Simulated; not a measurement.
**YAl: other elements on the same sites**

Method: DFT PBE, scalar-relativistic, plane waves, PAW.

### 1 The structure to begin with

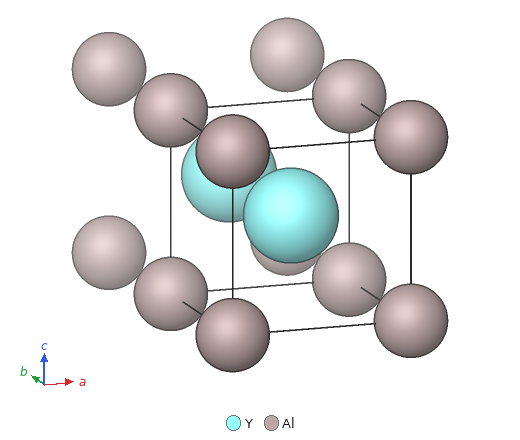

Start, viewed slightly off an axis; yttrium teal, aluminium light grey. 1×2×1 cells are drawn. Atoms on the faces are drawn again on the opposite ones.

Coordinates:

```cif
data_structure
_symmetry_space_group_name_H-M 'Pm-3m'
_symmetry_Int_Tables_number 221
_cell_length_a 3.6033
_cell_length_b 3.6033
_cell_length_c 3.6033
_cell_angle_alpha 90.000
_cell_angle_beta 90.000
_cell_angle_gamma 90.000
_cell_volume 46.78
loop_
_atom_site_label
_atom_site_type_symbol
_atom_site_symmetry_multiplicity
_atom_site_Wyckoff_symbol
_atom_site_fract_x
_atom_site_fract_y
_atom_site_fract_z
_atom_site_occupancy
Y1 Y 1 b 0.50000 0.50000 0.50000 1
Al1 Al 1 a 0.00000 0.00000 0.00000 1
```

It goes back to a database entry, which need not be the stable form.

This cell was relaxed beforehand with the same method: volume 23.39 Å³/atom, gap on the mesh none (metal).

### 2 Swap Al → V

The start of YV: fractional positions of relaxed YAl, cell scaled by 1.070 to suit the new radii. Atoms that may carry a moment start with parallel spins.

### 3 Probe: one point on a coarse mesh (YV)

Contents of input.yaml:

```yaml
crystal:
  lattice:
    - [3.8565863464, 0.0, 0.0]
    - [0.0, 3.8565863464, 0.0]
    - [0.0, 0.0, 3.8565863464]
  atoms:
    - { symbol: "Y", position: [0.5, 0.5, 0.5] }
    - { symbol: V, position: [0.0, 0.0, 0.0], spin: 2.0 }
basis:
  ecutwfc: 420
kpoints:
  mp_grid: { grid: [6, 6, 6] }
hamiltonian:
  xc: pbe
scf:
  occupations: { method: gaussian, width: 0.1 }
  lower_state_search: "off"
output:
  forces: true
  stress: true
  eigenvalues: true
  populations: true
magnetization:
  spin_polarized: true
```

What time and memory should one allow on 1 thread of an Arm CPU, shared host?

About 4.2 s, with a peak of 0.31 GiB.
